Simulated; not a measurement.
# AlAsH2 (triplet): from a generated start to a stationary point

Where does this start of AlAsH2 (triplet) end when it is relaxed?

Method: UKS PBE0/def2-TZVP; program: unnamed code, Gaussian basis.

## (1) Where the work starts

4 atoms, charge 0, spin multiplicity 3.

Atoms are counted from 1 here; the program's logs count them from 0.

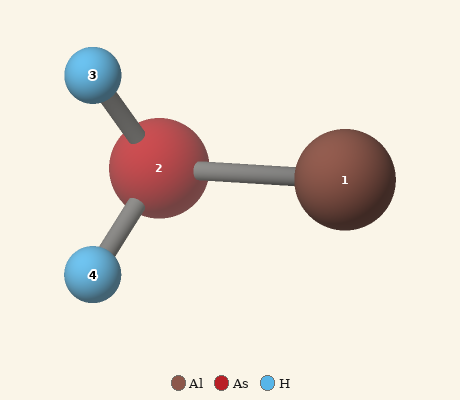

As it starts; aluminium brown, arsenic red, hydrogen blue; atoms are numbered from 1 in the order of the file.

The start was built by rule and, where that kept it together, relaxed with GFN2-xTB. Sticks and bond lists go by distance. No spin-orbit coupling is included. 

## (2) Relaxation

File in.yaml:

```yaml
crystal:
  periodic: [false, false, false]
  atoms:
    - {symbol: Al, position_ang: [-1.600634, 0.005837, -0.828964]}
    - {symbol: As, position_ang: [0.546518, -0.002003, 0.315820]}
    - {symbol: H, position_ang: [1.115617, 1.048420, -0.642101]}
    - {symbol: H, position_ang: [1.108282, -1.055772, -0.642754]}
basis:
  gaussian: {orbitals: def2-TZVP}
magnetization: {spin_polarized: true, initial_magnetization: 2}
hamiltonian: {xc: pbe0}
relax: {f_tol: 0.004, max_steps: 80}
```

The run is started by

```console
$ dft run in.yaml --threads 1 --pin off --events-out ev --progress --plain --max-ram 2176MiB
```

Output:

```text
Functional definition: PBE0
  name "PBE0"
  cite "Adamo & Barone, J. Chem. Phys. 110, 6158 (1999) doi:10.1063/1.478522"
  cite "Perdew, Burke & Ernzerhof, Phys. Rev. Lett. 77, 3865 (1996) doi:10.1103/PhysRevLett.77.3865"
  parent pbe
  parameter a = 0.25
  parameter kappa = 0.804
  parameter beta = 0.06672455060314922
  exchange = (1 - a)*pbe_x(kappa = kappa, mu = beta*pi^2/3) + a*exact_x
  correlation = pbe_c(beta = beta)
790 factors; their error is unknown
mean field evaluation 1: about -67456.7836 eV, gradient 1.0e1 eV
mean field evaluation 2: about -67456.8022 eV, gradient 1.0e1 eV
mean field evaluation 4: about -67457.8938 eV, gradient 7.7e-1 eV
mean field evaluation 8: about -67457.9092 eV, gradient 5.3e-2 eV
mean field evaluation 16: about -67458.1701 eV, gradient 2.7e-4 eV
mean field -67458.17006559 eV, -2479.0420251204 hartree, gradient 1.1e-5 eV, S^2 2.006467; 1 other end points of the search recorded, 0 dependent functions left out
the calculation of the forces begins
reference -67458.17009265 eV, -2479.0420261149 hartree; 25, 23 occupied and 72, 74 virtual orbitals, 790 factors
relax step   1: F+E_penalty+E_count = -67458.17006559 eV  Δ(F+E_penalty+E_count) = +0.000e0 eV  max|allowed force component| = 4.016e-1 eV/Å  Δτ_max = 0.0000 Å  (57 SCF iters, accepted)
these checks for a lower state are left out or cut short: starts, cluster_reference, orbital_swaps, neighbouring_geometries, increment
790 factors; their error is unknown
mean field evaluation 32: about -67457.9339 eV, gradient 6.9e-2 eV
mean field -67458.19430240 eV, -2479.0429158068 hartree, gradient 8.4e-6 eV, S^2 2.007343; 0 other end points of the search recorded, 0 dependent functions left out
the calculation of the forces begins
reference -67458.19433008 eV, -2479.0429168239 hartree; 25, 23 occupied and 72, 74 virtual orbitals, 790 factors
relax step   2: F+E_penalty+E_count = -67458.19430240 eV  Δ(F+E_penalty+E_count) = -2.424e-2 eV  max|allowed force component| = 3.323e-1 eV/Å  Δτ_max = 0.1119 Å  (50 SCF iters, accepted)
these checks for a lower state are left out or cut short: starts, cluster_reference, orbital_swaps, neighbouring_geometries, increment
790 factors; their error is unknown
mean field -67458.20995062 eV, -2479.0434908681 hartree, gradient 3.3e-6 eV, S^2 2.007258; 0 other end points of the search recorded, 0 dependent functions left out
the calculation of the forces begins
reference -67458.20997823 eV, -2479.0434918828 hartree; 25, 23 occupied and 72, 74 virtual orbitals, 790 factors
relax step   3: F+E_penalty+E_count = -67458.20995062 eV  Δ(F+E_penalty+E_count) = -1.565e-2 eV  max|allowed force component| = 1.102e-1 eV/Å  Δτ_max = 0.0455 Å  (49 SCF iters, accepted)
these checks for a lower state are left out or cut short: starts, cluster_reference, orbital_swaps, neighbouring_geometries, increment
790 factors; their error is unknown
mean field evaluation 64: about -67458.2107 eV, gradient 2.3e-5 eV
mean field -67458.21072517 eV, -2479.0435193324 hartree, gradient 3.5e-6 eV, S^2 2.007303; 0 other end points of the search recorded, 0 dependent functions left out
the calculation of the forces begins
reference -67458.21075278 eV, -2479.0435203472 hartree; 25, 23 occupied and 72, 74 virtual orbitals, 790 factors
relax step   4: F+E_penalty+E_count = -67458.21072517 eV  Δ(F+E_penalty+E_count) = -7.746e-4 eV  max|allowed force component| = 4.144e-2 eV/Å  Δτ_max = 0.0075 Å  (52 SCF iters, accepted)
these checks for a lower state are left out or cut short: starts, cluster_reference, orbital_swaps, neighbouring_geometries, increment
790 factors; their error is unknown
mean field -67458.21085243 eV, -2479.0435240094 hartree, gradient 3.2e-6 eV, S^2 2.007269; 0 other end points of the search recorded, 0 dependent functions left out
the calculation of the forces begins
reference -67458.21088006 eV, -2479.0435250246 hartree; 25, 23 occupied and 72, 74 virtual orbitals, 790 factors
relax step   5: F+E_penalty+E_count = -67458.21085243 eV  Δ(F+E_penalty+E_count) = -1.273e-4 eV  max|allowed force component| = 1.837e-2 eV/Å  Δτ_max = 0.0051 Å  (52 SCF iters, accepted)
these checks for a lower state are left out or cut short: starts, cluster_reference, orbital_swaps, neighbouring_geometries, increment
790 factors; their error is unknown
mean field -67458.21086923 eV, -2479.0435246265 hartree, gradient 3.1e-6 eV, S^2 2.007277; 0 other end points of the search recorded, 0 dependent functions left out
the calculation of the forces begins
reference -67458.21089686 eV, -2479.0435256418 hartree; 25, 23 occupied and 72, 74 virtual orbitals, 790 factors
relax step   6: F+E_penalty+E_count = -67458.21086923 eV  Δ(F+E_penalty+E_count) = -1.679e-5 eV  max|allowed force component| = 1.246e-3 eV/Å  Δτ_max = 0.0017 Å  (51 SCF iters, accepted)
790 factors; their error is unknown
mean field evaluation 96: about -67457.9512 eV, gradient 1.1e-4 eV
mean field evaluation 128: about -67458.2109 eV, gradient 7.8e-6 eV
mean field -67458.21086923 eV, -2479.0435246265 hartree, gradient 3.0e-6 eV, S^2 2.007277; 2 other end points of the search recorded, 0 dependent functions left out
the calculation of the forces begins
reference -67458.21089685 eV, -2479.0435256418 hartree; 25, 23 occupied and 72, 74 virtual orbitals, 790 factors
Total energy: -67458.21089685 eV, -2479.0435256418 hartree
Atom 0 at    -1.683741     0.006124    -0.819864 Å, force     0.000102    -0.000000     0.000011 eV/Å
Atom 1 at     0.545164    -0.001976     0.245049 Å, force    -0.000675     0.000002     0.000934 eV/Å
Atom 2 at     1.158028     1.100033    -0.611250 Å, force     0.000291     0.001244    -0.000472 eV/Å
Atom 3 at     1.150332    -1.107699    -0.611935 Å, force     0.000282    -0.001246    -0.000473 eV/Å
Dipole moment:     0.026664    -0.000072    -0.066732 e Å
```

It took 61 s on 1 thread of Arm Neoverse V1, shared host; peak memory 0.33 GiB.

Step by step:

```
step  energy from step 1 (eV)  largest force component (eV/Å)
   1                   0.0000                          0.4016
   2                  -0.0242                          0.3323
   3                  -0.0399                          0.1102
   4                  -0.0407                          0.0414
   5                  -0.0408                          0.0184
   6                  -0.0408                          0.0012
```

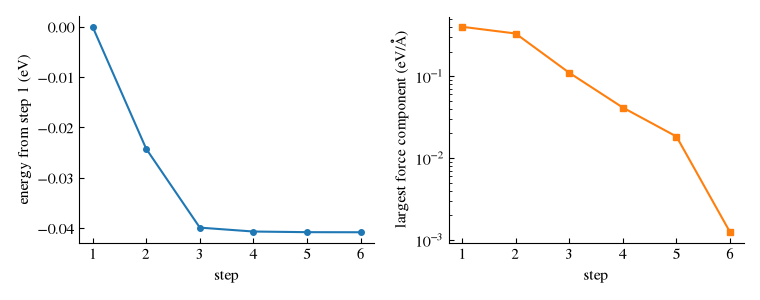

Energy and force, step by step.

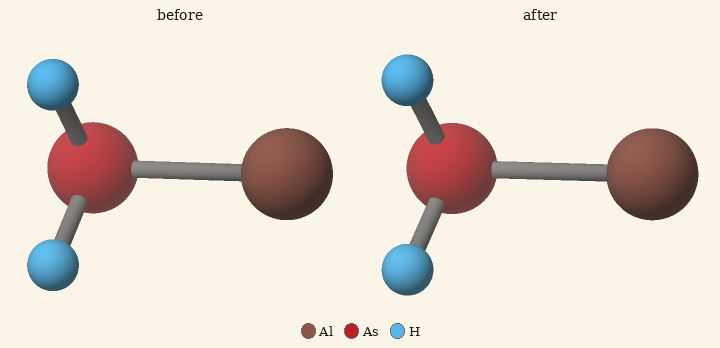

The geometry before (left) and after (right).

Close pairs (by a distance rule), those that changed most:

```
   bond  before (Å)  after (Å)  change (Å)
Al1–As2       2.433      2.470      +0.037
 As2–H3       1.531      1.524      -0.007
 As2–H4       1.531      1.524      -0.007
```

Mulliken charges at the end point, from the report:

```
atom  value (e)
 Al1       0.04
 As2      -0.20
  H3       0.08
  H4       0.08
```

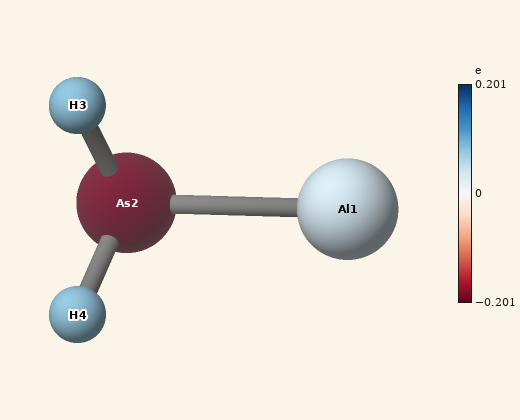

Mulliken charges at the end point, from the report, as colours on the atoms.

At the end: Bond lengths: Al1–As2 2.470 Å, As2–H3 1.524 Å, As2–H4 1.524 Å. Angles: Al1–As2–H3 96.8°, Al1–As2–H4 96.8°, H3–As2–H4 92.8°.

## (3) What came out

```
                  quantity           value
                     steps               6
             energy gained        0.041 eV
shift from the start (rms)         0.076 Å
              total energy  -67458.2109 eV
             dipole moment          0.35 D
                      ⟨S²⟩           2.007
```

The bonds of the start are those of the end. Al1–As2 went from 2.433 to 2.470 Å. No vibrations were run, so this is a stationary point, not a proven minimum, and this spin need not be the ground state's.
